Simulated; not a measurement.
**Angle-resolved view of the (100) face of hcp Mg (12-atom slab)**

Wanted: the bands by layer, the work function or ionisation potential, and valence spectra of the (100) face of hcp Mg (12-atom slab).

Main program and level: unnamed code; DFT, PBEsol, plane-wave PAW, default files, scalar-relativistic.

### Step 1. The structure

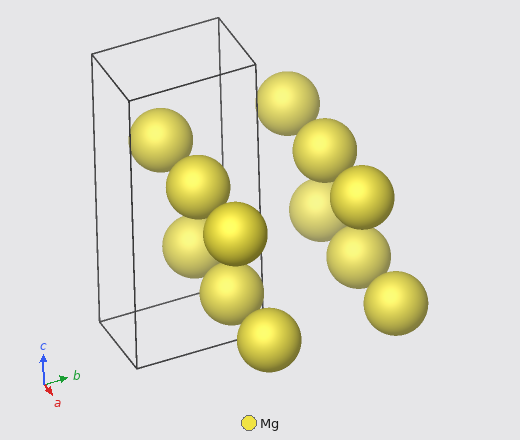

Start, viewed slightly off an axis; magnesium yellow. 3×2×1 cells are drawn.

### Step 2. The crystal that the slab is cut from

The crystal itself, as given and without relaxation, is the reference for what the surface changes.

The input, input.yaml:

```yaml
crystal:
  lattice:
    - [3.2093, 0.0, 0.0]
    - [-1.60465, 2.7793353284, 0.0]
    - [0.0, 0.0, 5.2103]
  atoms:
    - { symbol: Mg, position: [0.6666666667, 0.3333333333, 0.75] }
    - { symbol: Mg, position: [0.3333333333, 0.6666666667, 0.25] }
kpoints:
  mp_grid: { grid: [18, 18, 8] }
scf:
  occupations: { method: fermi_dirac, width: 0.05 }
  n_extra_bands: 12
hamiltonian:
  xc: pbesol
  pseudopotentials: { kind: paw }
output:
  forces: true
  stress: true
  efg: { contact_densities: true }
  dos:
    projected: true
    de: 0.05
    e_range: [-30, 12]
    nscf_kmesh: { grid: [18, 18, 12] }
```

Run with:

```
dft run input.yaml --threads 4 --pin off --max-ram 12288MiB --backend cpu --events-out ev --progress --plain --runs-dir out
```

Numbers of over 12 decimals in the logs are rounded to 6 here.

What it wrote:

```text
scf.n_extra_bands = 12 over 10 filled bands (N_el = 20.0): the run solves 22 bands
Engine: dft, aarch64-unknown-linux-gnu
Pseudopotentials: kind: paw
Pseudopotential: Mg, paw, valence charge 10, recommended cutoff 420 eV (normal), Mg.paw
Functional definition: PBEsol
  exchange = pbesol_x
  correlation = pbesol_c
Crystal: 2 atoms, lattice volume = 46.474 Å³
Basis set: ecut = 420 eV, 941 PW (Γ), exchange–correlation on 48×48×72 points (8 copies of the dense FFT grid, shifted against one another)
Bands: 22, of which v1, the nominal top of the filled ones, is band 10 counted from 1 (9 counted from 0)
Symmetry: 24 space group operations
Space group: P63/mmc (ITA 194), of the structure as read, at distance tolerance 3.6e-5 Å
k-points: 185 of 2592
Non-local potential: Mg, projectors of the file, l = 0: 3, l = 1: 2, l = 2: 1
PAW form: soft (Blöchl's): semilocal exchange-correlation on the pseudo side does not see the compensation charge
PAW frozen core: Mg, regenerated for the run's functional, and the local potential with it (the file was generated under x = pbe(κ = 0.804, μ = 0.219515), c = pbe(β = 0.066725))
PAW one-centre angular grid: Mg, 110 points (default); XC on 64 Gauss nodes
Initial density: superposition of atomic densities (neutral atoms: chi_scale 0, normalization atom), corrected by the library's trained network
Initial wavefunctions: pseudopotential atomic-orbital guess
Functional: x = pbesol(κ = 0.804, μ = 0.123457), c = pbesol(β = 0.046)
SCF iter   1: F=—  HF=-3824.101691 eV  |F-HF|=—  |Δ(HF+E_count)|=         —  Δρ=1.92e-3  dr2=8.47e-4  ethr=1.77e-3  ⟨swp⟩=5.4  Hψ=18590  notcnv=0  defer=586
preconditioner: auto → none  [metal: Δε(μ)=0.010 eV  Ē_g=12.557 eV  σ=0.050 eV  W_gap=0.05  n_scr=8 (ndim 8)  ℏωp=10.9 eV  f_vac=0.000  D(μ)=0.95/eV (n_scr^D=2)  sad-step TF]
SCF iter   2: F=—  HF=-3824.100830 eV  |F-HF|=—  |Δ(HF+E_count)|=   8.61e-4  Δρ=8.94e-4  dr2=2.54e-4  ethr=4.23e-6  ⟨swp⟩=2.8  Hψ=7541  notcnv=0  defer=672
SCF iter   3: F=—  HF=-3824.100737 eV  |F-HF|=—  |Δ(HF+E_count)|=   9.29e-5  Δρ=1.40e-4  dr2=7.92e-6  ethr=1.27e-6  ⟨swp⟩=2.1  Hψ=4897  notcnv=0  defer=672
SCF iter   4: F=—  HF=-3824.100742 eV  |F-HF|=—  |Δ(HF+E_count)|=   4.88e-6  Δρ=4.99e-5  dr2=5.24e-7  ethr=3.96e-8  ⟨swp⟩=2.0  Hψ=4944  notcnv=0  defer=672
iter 5 did not close the SCF: its close was put off for the readings that it lacked (scf_convergence_deferred on its scf_iter line)
SCF iter   5: F=-3824.100741 eV  HF=-3824.100741 eV  |F-HF|=3.78e-8  |Δ(HF+E_count)|=   5.67e-7  Δρ=1.05e-5  dr2=2.64e-8  ethr=2.62e-9  ⟨swp⟩=2.0  Hψ=5036  notcnv=0  defer=672
SCF iter   6: F=-3824.100741 eV  HF=-3824.100741 eV  |F-HF|=1.63e-10  |Δ(HF+E_count)|=   2.32e-8  Δρ=6.92e-7  dr2=1.14e-10  ethr=1.32e-10  ⟨swp⟩=6.3  Hψ=15815  notcnv=0
SCF 1 converged in 6 iterations: F = -3824.100741 eV  dr2 = 1.14e-10
  greatest PAW one-centre occupation: 1.000 electrons in one spin orbital (limit 2), on the Mg atom at site 1 (counted from 0), in its partial waves of l = 0
NSCF: frozen V_eff on 259 k-points
SCF converged after 6 iterations
Free energy (F): -3824.100741 eV
Harris-Foulkes:  -3824.100741 eV  (|F-HF|=1.63e-10)
Internal energy: -3824.093247 eV  (E = F + TS)
E sigma→0 (E₀):  -3824.096994 eV
Entropy (-TS):   -0.007494 eV (-3.747 meV/atom)
Fermi energy:    5.510912 eV
--- Per-component energies (eV) ---
  E_band       = -714.696854
  E_kinetic    = 149.523385
  E_local      = -3250.409120  (includes V_loc(G=0)·N_el)
  E_nonlocal   = 192.721901
  E_hartree    = 1160.117165
  E_xc         = -56.090955
  E_vxc        = -72.715055  (∫ρ·V_xc dr)
  E_paw        = -562.681519  (= ΣΔE_a)
  E_vpaw       = -54.052899  (= ΣTr[D̂ρ^β])
  E_aug_tail   = -0.000006  (compensation charges beyond the density's cutoff)
  E_ewald      = -1457.391822
  E_core_change = 0.117725  (= ΣΔE_core)
  E_smearing   = -0.007494  (= −TS)
  E_closure    = 0.000000  (closes the sum)
  Σ components = -3824.100741   (vs F -3824.100741, Δ=0.00e0)
--- Forces (eV/Å), atoms counted from 1 ---
  atom   1  Mg     0.00000000    -0.00000000     0.00000000
  atom   2  Mg     0.00000000     0.00000000     0.00000000
  max |Σ_I F_I| component: 4.63e-18 eV/Å
--- Stress (GPa, compression-positive) ---
       -0.958282       0.000000       0.000000
        0.000000      -0.958282       0.000000
        0.000000       0.000000      -1.448165
  P = ⅓ Tr σ = -1.1216 GPa (-11.216 kbar)
--- PAW observables at the nuclei: V_zz in 10²¹ V/m², potentials from the cell's mean, atoms counted from 1 ---
  atom   1  Mg V_zz =    +0.086347   η = 0.0000   by run symmetry: allowed
            electrostatic potential = -1098.205691 V   contact ρ = 7766.179173 e/Å³
  atom   2  Mg V_zz =    +0.086347   η = 0.0000   by run symmetry: allowed
            electrostatic potential = -1098.205691 V   contact ρ = 7766.179173 e/Å³
--- Band table (eV; the first three rows and the last of 185) ---
  k-point 0: bands = [... 6 lower, -37.0878, -37.0878, -1.3690, 3.8476, 4.2670, 16.3723, 16.3723, 16.4587, ... 8 higher]
  k-point 1: bands = [... 6 lower, -37.0880, -37.0880, -1.2819, 2.7948, 5.4703, 16.3488, 16.4418, 16.4418, ... 8 higher]
  k-point 2: bands = [... 6 lower, -37.0885, -37.0885, -1.0212, 1.7117, 7.0046, 14.4474, 16.6429, 16.6429, ... 8 higher]
  k-point 184: bands = [... 6 lower, -37.0950, -37.0950, 5.7151, 5.7151, 6.1828, 6.1828, 7.0224, 7.0224, ... 8 higher]
```

Run time: 4 s. Hardware: 4 threads of Arm Neoverse V1, shared host; peak memory 0.43 GiB; 14 s of CPU time.

In the SCF lines HF is the Harris–Foulkes energy and dr2 the Hartree energy of the density residual, in eV; the loop may stop once dr2 is under the threshold and the program's other checks hold. Hψ counts applications of the Hamiltonian.

This step gave:

| Quantity | Value |
| --- | --- |
| free energy | -3824.1007 eV |
| energy at zero smearing | -3824.0970 eV |
| smearing term TS | 0.007494 eV |
| Fermi energy | 5.511 eV |
| symmetry operations | 24 |
| pressure | -1.122 GPa |
| zero of energy | Fermi level |
| share of occupied states in no projected shell | 0.2749 of the occupied states in the window |
| DOS at the Fermi level | 0.7794 states/eV/cell |

The DOS has structure finer than the step of the table below, so its rows give means over 1 eV, whole bins alone (the curve runs from -8.32 to 12.0 eV). Peaks (eV: height): total -1.1: 0.965, 0.7: 1.08, 10.9: 1.57; Mg 3s -2.4: 0.589, 0.7: 0.355, 2.1: 0.208; Mg 3p* 10.9: 1.56.

* holds the states left over by the projection beside any projected weight of its own. Table of DOS by E, zero at the Fermi level; means over each step; values in states/eV/cell:

```
E (eV)   total    Mg 3s   Mg 3p*
    -7  0.0412   0.0412   2.6e-5
    -6   0.286    0.285   8.7e-4
    -5   0.435    0.430  0.00584
    -4   0.550    0.526   0.0247
    -3   0.653    0.571   0.0813
    -2   0.757    0.530    0.227
    -1   0.869    0.371    0.498
     0   0.768    0.278    0.490
     1    1.02    0.262    0.761
     2   0.974    0.172    0.802
     3    1.08    0.147    0.934
     4    1.13   0.0875     1.04
     5    1.11   0.0629     1.05
     6    1.22   0.0749     1.15
     7    1.33   0.0485     1.28
     8    1.31   0.0269     1.29
     9    1.41   0.0257     1.38
    10    1.46   0.0166     1.45
    11    1.40  0.00942     1.39
```

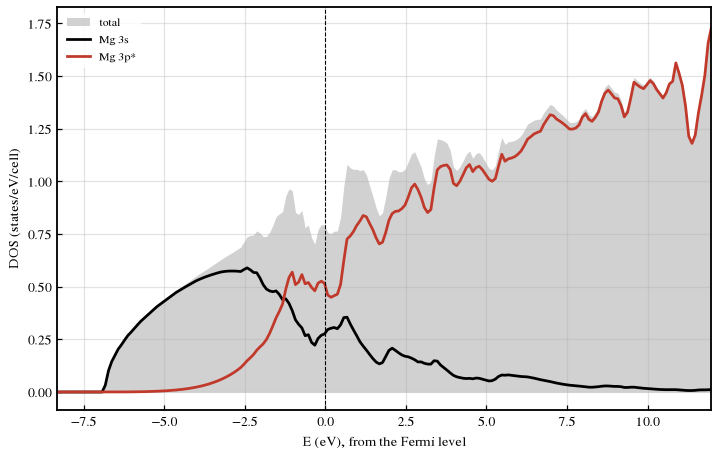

DOS, plotted against E.

Maxima picked by a test of local sharpness, so broad peaks and shoulders can be missing; peaks within 0.45 eV of a curve's cut are left out. Valence peaks, by row:

```
photon energy (eV)  binding energy (eV)  height (% of the maximum within 13 eV)  main shell  its share (%)
              21.2                 2.45                                     100       Mg 3s          97.67
              40.8                  2.3                                     100       Mg 3s          89.46
              40.8                  1.3                                   97.33       Mg 3s          72.68
                60                 2.25                                   98.83       Mg 3s          86.68
                60                 1.25                                     100       Mg 3s          66.95
              1487                  2.5                                     100       Mg 3s          98.95
              5950                  2.5                                     100       Mg 3s          99.79
```

Recipe: projected DOS times atomic cross section and asymmetry factor (linear light, 10° from the polarisation), occupied states only, Fermi edge at 20 K, a Lorentzian width of 0.1 eV growing by 0.05 eV per eV of binding energy, and a resolution of 0.35 eV. Curves are cut 10 eV under the photon energy, above any shell that the free atom's threshold puts out of reach, or at the lower edge of the window: 8.3 eV at 21.2 eV, 8.3 eV at 40.8 eV, 8.3 eV at 60 eV, 8.3 eV at 1486.7 eV and 8.3 eV at 5950 eV. Matrix elements of the solid and inelastic losses aren't modelled, nor non-dipole terms, which matter above 3 keV.

How the area divides among the shells (%):

```
 shell  21.2 eV  40.8 eV  60 eV  1486.7 eV  5950 eV
 Mg 3s     96.6     87.0   84.4       98.4     99.7
Mg 3p*      3.4     13.0   15.6        1.6      0.3
```

Cross sections used, in Mb an electron:

```
 shell  21.2 eV  40.8 eV  60 eV  1486.7 eV  5950 eV
 Mg 3s     0.12    0.085  0.058     1.8e-4   4.8e-6
Mg 3p*    0.039    0.047  0.035     1.3e-5   9.1e-8
```

At the Fermi level the DOS is 0.78 states/eV a cell.

### Step 3. Relaxation

System of this step: Mg. The cell holds 12 atoms: 12 Mg. Its edges and angles: a = 3.209 Å, b = 5.210 Å, c = 30.823 Å, α = 90.0°, β = 90.0°, γ = 90.0°. It derives from Mg. How the cell was made: stoichiometric; both faces alike. Regions: L1, 1 atom (1 Mg); L2, 1 atom (1 Mg); L3, 1 atom (1 Mg); mid, 2 atoms (2 Mg); rest, 7 atoms (7 Mg). Vacuum lies along c.

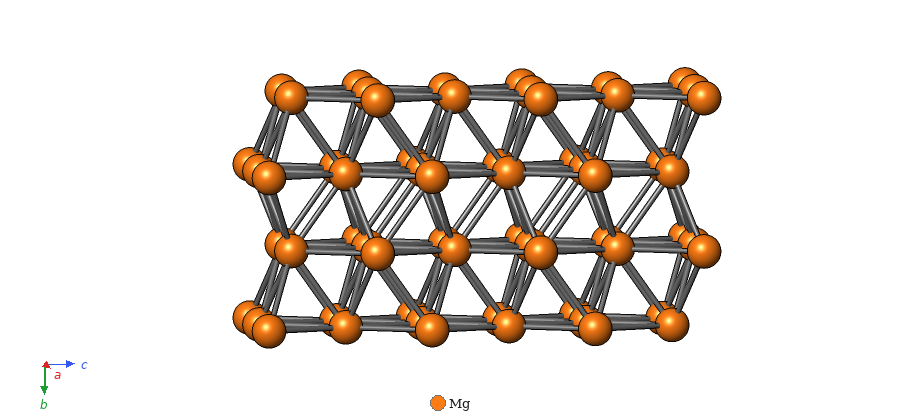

The cell of this step (magnesium orange). 2×2×1 cells are drawn. Some periodic images of atoms are drawn too.

Levels and vacuum steps follow bond lengths, so the atoms are relaxed first. 4 atoms are held to stand for the bulk.

The input, input.yaml:

```yaml
crystal:
  lattice:
    - [3.2093, 0.0, 0.0]
    - [0.0, 5.2103, 0.0]
    - [0.0, 0.0, 30.8231217514]
  atoms:
    - { symbol: Mg, position: [0.0, 0.25, 0.740454583] }
    - { symbol: Mg, position: [0.5, 0.75, 0.71039776] }
    - { symbol: Mg, position: [0.5, 0.25, 0.650284114] }
    - { symbol: Mg, position: [0.0, 0.75, 0.620227291] }
    - { symbol: Mg, position: [0.0, 0.25, 0.560113646] }
    - { symbol: Mg, position: [0.5, 0.75, 0.530056823] }
    - { symbol: Mg, position: [0.5, 0.25, 0.469943177] }
    - { symbol: Mg, position: [0.0, 0.75, 0.439886354] }
    - { symbol: Mg, position: [0.0, 0.25, 0.379772709] }
    - { symbol: Mg, position: [0.5, 0.75, 0.349715886] }
    - { symbol: Mg, position: [0.5, 0.25, 0.28960224] }
    - { symbol: Mg, position: [0.0, 0.75, 0.259545417] }
kpoints:
  mp_grid: { grid: [10, 6, 1] }
scf:
  occupations: { method: fermi_dirac, width: 0.05 }
  n_extra_bands: 11
hamiltonian:
  xc: pbesol
  pseudopotentials: { kind: paw }
output:
  forces: true
  write_potential: true
  volumetric_format: []
relax:
  f_tol: 0.03
  max_steps: 45
  constraints: [{ sites: [4, 5, 6, 7] }]
```

What it wrote:

```text
[...]
Crystal: 12 atoms, lattice volume = 515.406 Å³
Basis set: ecut = 420 eV, 10141 PW (Γ), exchange–correlation on 48×72×432 points (8 copies of the dense FFT grid, shifted against one another)
Bands: 71, of which v1, the nominal top of the filled ones, is band 60 counted from 1 (59 counted from 0)
Symmetry: 8 space group operations
[...]
k-points: 24 of 60
[...]
SCF iter   1: F=—  HF=-22943.151262 eV  |F-HF|=—  |Δ(HF+E_count)|=         —  Δρ=1.46e-3  dr2=4.24e-2  ethr=1.77e-3  ⟨swp⟩=13.8  Hψ=8450  notcnv=0  defer=12
[...]
SCF iter   6: F=-22943.147940 eV  HF=-22943.147940 eV  |F-HF|=9.38e-9  |Δ(HF+E_count)|=   1.28e-7  Δρ=9.61e-7  dr2=1.17e-8  ethr=1.92e-10  ⟨swp⟩=8.0  Hψ=10109  notcnv=0
SCF 1 converged in 6 iterations: F = -22943.147940 eV  dr2 = 1.17e-8
[...]
relax step   1: F+E_penalty+E_count = -22943.14794024 eV  Δ(F+E_penalty+E_count) = +0.000e0 eV  max|allowed force component| = 1.301e-1 eV/Å  Δτ_max = 0.0000 Å  (6 SCF iters, dr2 threshold 2.25e-5 eV, accepted)
[...]
iter 1 solved again at ethr=3.12e-6 eV; its pass at ethr=3.10e-3 eV (dr2=3.75e-3 eV) is discarded
[...]
SCF iter   4: F=-22943.170881 eV  HF=-22943.170882 eV  |F-HF|=2.47e-7  |Δ(HF+E_count)|=   8.73e-6  Δρ=1.09e-5  dr2=8.55e-7  ethr=8.81e-10  ⟨swp⟩=9.9  Hψ=12035  notcnv=0
SCF 2 converged in 4 iterations: F = -22943.170881 eV  dr2 = 8.55e-7
relax step   2: F+E_penalty+E_count = -22943.17088126 eV  Δ(F+E_penalty+E_count) = -2.294e-2 eV  max|allowed force component| = 6.830e-2 eV/Å  Δτ_max = 0.0766 Å  (4 SCF iters, dr2 threshold 1.06e-6 eV, accepted)
SCF iter   1: F=—  HF=-22943.177725 eV  |F-HF|=—  |Δ(HF+E_count)|=         —  Δρ=5.40e-4  dr2=3.03e-3  ethr=2.14e-5  ⟨swp⟩=6.0  Hψ=5322  notcnv=0  defer=51
[...]
SCF iter   5: F=-22943.177928 eV  HF=-22943.177928 eV  |F-HF|=3.03e-8  |Δ(HF+E_count)|=   2.36e-7  Δρ=2.76e-6  dr2=9.47e-8  ethr=8.33e-11  ⟨swp⟩=10.8  Hψ=11729  notcnv=0
SCF 3 converged in 5 iterations: F = -22943.177928 eV  dr2 = 9.47e-8
relax step   3: F+E_penalty+E_count = -22943.17792821 eV  Δ(F+E_penalty+E_count) = -7.047e-3 eV  max|allowed force component| = 1.854e-2 eV/Å  Δτ_max = 0.0733 Å  (5 SCF iters, accepted)
NSCF: frozen V_eff on 24 k-points
the band table was solved once a step of the walk had ended and its energy, with any forces and stress, was formed, with the checks that follow a solve (9110 applications of the Hamiltonian). They found nothing against the state; the energy, forces and stress were not computed again (output.eigenvalues in the input reference)
WARN: The output density's exchange-correlation potential varies sharply where the density is thin. Do not read a vacuum level from v_tot or v_xc, or from such a field of the output density. On a cell that repeats whose density bears no net charge and no dipole along the vacuum's axis use v_es (v_loc + v_h of the components); under efield.dipole_correction with no amplitude use v_es + v_field, which holds any externa [...]
SCF converged after 5 iterations
Free energy (F): -22943.177928 eV
[...]
Internal energy: -22943.134810 eV  (E = F + TS)
E sigma→0 (E₀):  -22943.156369 eV
Entropy (-TS):   -0.043118 eV (-3.593 meV/atom)
Fermi energy:    1.343628 eV
[...]
--- Forces (eV/Å), atoms counted from 1 ---
  atom   1  Mg    -0.00000000    -0.00000000     0.00965815
  atom   2  Mg    -0.00000000     0.00000000     0.00019445
  atom   3  Mg     0.00000000    -0.00000000    -0.01854293
  atom   4  Mg    -0.00000000    -0.00000000     0.00637375
  atom   5  Mg     0.00000000    -0.00000000    -0.07577625
  atom   6  Mg    -0.00000000    -0.00000000     0.05370138
  atom   7  Mg     0.00000000     0.00000000    -0.05370138
  atom   8  Mg    -0.00000000     0.00000000     0.07577625
  atom   9  Mg     0.00000000     0.00000000    -0.00637375
  atom  10  Mg    -0.00000000     0.00000000     0.01854293
  atom  11  Mg     0.00000000    -0.00000000    -0.00019445
  atom  12  Mg     0.00000000     0.00000000    -0.00965815
  max |Σ_I F_I| component: 5.20e-18 eV/Å
--- Band table (eV; the first three rows and the last of 24) ---
  k-point 0: bands = [... 56 lower, 0.0636, 0.1890, 0.5400, 0.5946, 0.9826, 1.1903, 1.3228, 1.8562, ... 7 higher]
  k-point 1: bands = [... 56 lower, -0.7627, -0.1762, 0.0589, 0.9269, 1.2314, 1.8806, 2.0172, 2.2001, ... 7 higher]
  k-point 2: bands = [... 56 lower, -1.3033, -0.9701, -0.2970, 0.3142, 0.8336, 1.4837, 2.2975, 2.9764, ... 7 higher]
  k-point 23: bands = [... 56 lower, 0.1865, 0.1865, 0.3734, 0.3734, 1.2510, 1.2510, 1.2641, 1.2641, ... 7 higher]
--- Relaxed structure (3 steps of the walk, 3 accepted, 0 SCFs on fresh bases) ---
  F+E_penalty+E_count = -22943.17792821 eV   max|allowed force component| = 1.854e-2 eV/Å
  atoms:
    - { symbol: Mg, position: [2.5926584143934377e-18, 0.250000, 0.735592] }
    - { symbol: Mg, position: [0.5, 0.750000, 0.712265] }
    - { symbol: Mg, position: [0.5, 0.250000, 0.648360] }
    - { symbol: Mg, position: [-5.198221173068954e-19, 0.750000, 0.621202] }
    - { symbol: Mg, position: [0.0, 0.250000, 0.560114] }
    - { symbol: Mg, position: [0.5, 0.750000, 0.530056823] }
    - { symbol: Mg, position: [0.5, 0.250000, 0.469943] }
    - { symbol: Mg, position: [0.0, 0.750000, 0.439886] }
    - { symbol: Mg, position: [5.198221173068955e-19, 0.250000, 0.378798] }
    - { symbol: Mg, position: [0.5, 0.750000, 0.351640] }
    - { symbol: Mg, position: [0.5, 0.250000, 0.287735] }
    - { symbol: Mg, position: [-2.5926584143934366e-18, 0.750000, 0.264408] }
```

Run time: 35 s. Hardware: 4 threads; peak memory 1.3 GiB.

Step by step:

```
step  energy less that of the first step (eV)  largest force component (eV/Å)
   1                                   0.0000                          0.1301
   2                                  -0.0229                          0.0683
   3                                  -0.0300                          0.0185
```

Forces are held to the 8 operations that the run works with; a distortion that breaks them can't arise in this run.

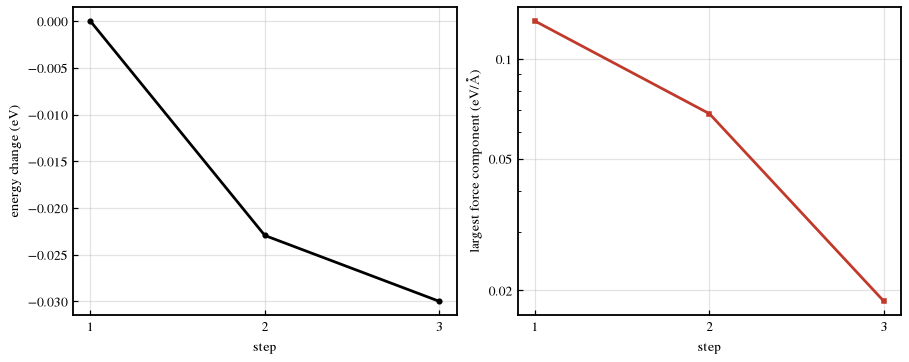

Energy and largest force along the relaxation.

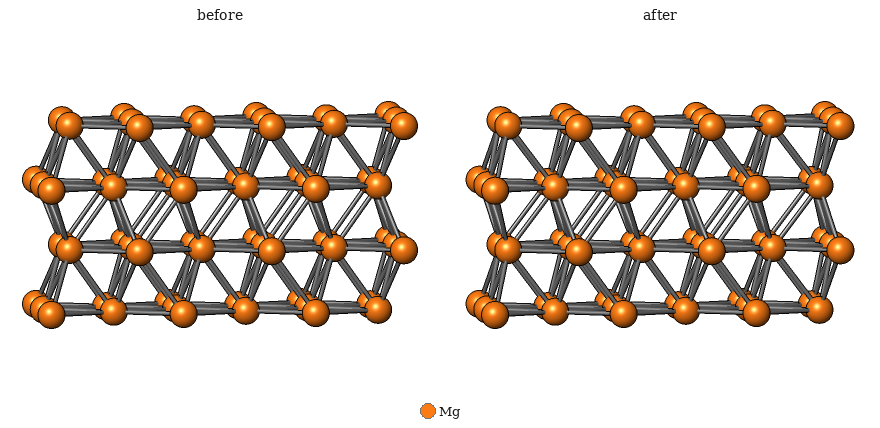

Before and after, at one scale.

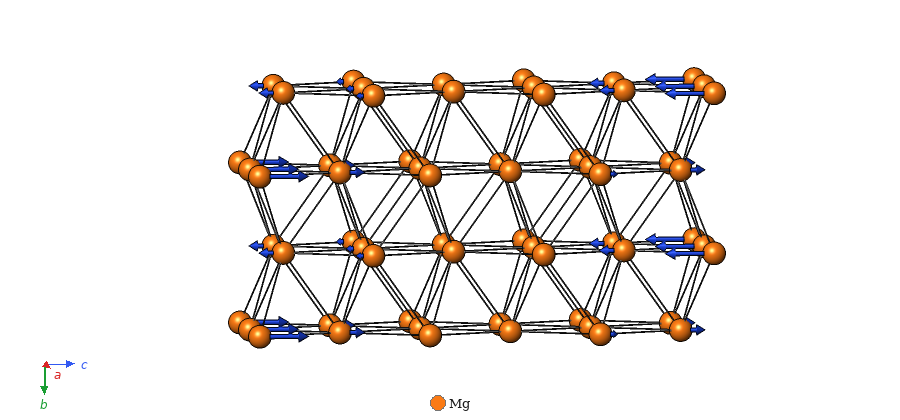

Displacements in the relaxation, exaggerated; the longest in the cell stands for 0.15 Å. 2×2×1 cells are drawn. Some periodic images of atoms are drawn too.

The atoms that moved most (Å):

```
atom     dx     dy      dz  length
Mg12  0.000  0.000   0.150   0.150
 Mg1  0.000  0.000  -0.150   0.150
Mg10  0.000  0.000   0.059   0.059
 Mg3  0.000  0.000  -0.059   0.059
 Mg2  0.000  0.000   0.058   0.058
Mg11  0.000  0.000  -0.058   0.058
 Mg4  0.000  0.000   0.030   0.030
 Mg9  0.000  0.000  -0.030   0.030
```

Numbers from this step:

```
free energy               : -22943.1779 eV
energy at zero smearing   : -22943.1564 eV
smearing term TS          : 0.04312 eV
Fermi energy              : 1.344 eV
symmetry operations       : 8
work function, upper face : 3.676 eV
work function, lower face : 3.676 eV
```

The relaxation ends 2.5 meV an atom lower, with a largest force component of 0.019 eV/Å on the free atoms.

[end of part 1 of 3]

[Logs are printed without paths, hosts, clocks, repeated set-up lines and the standing remarks that a program may print on its own settings, such as how far it seeks lower states.]

[Hosts, paths, dates, database ids (printed as entryN), source tags and the programs' standing remarks are cut or masked in the printed files.]

[Maps of the electrostatic potential energy from the program leave out the sawtooth potential of an applied field or a dipole correction, so their vacuum need not be flat; work functions include it.]
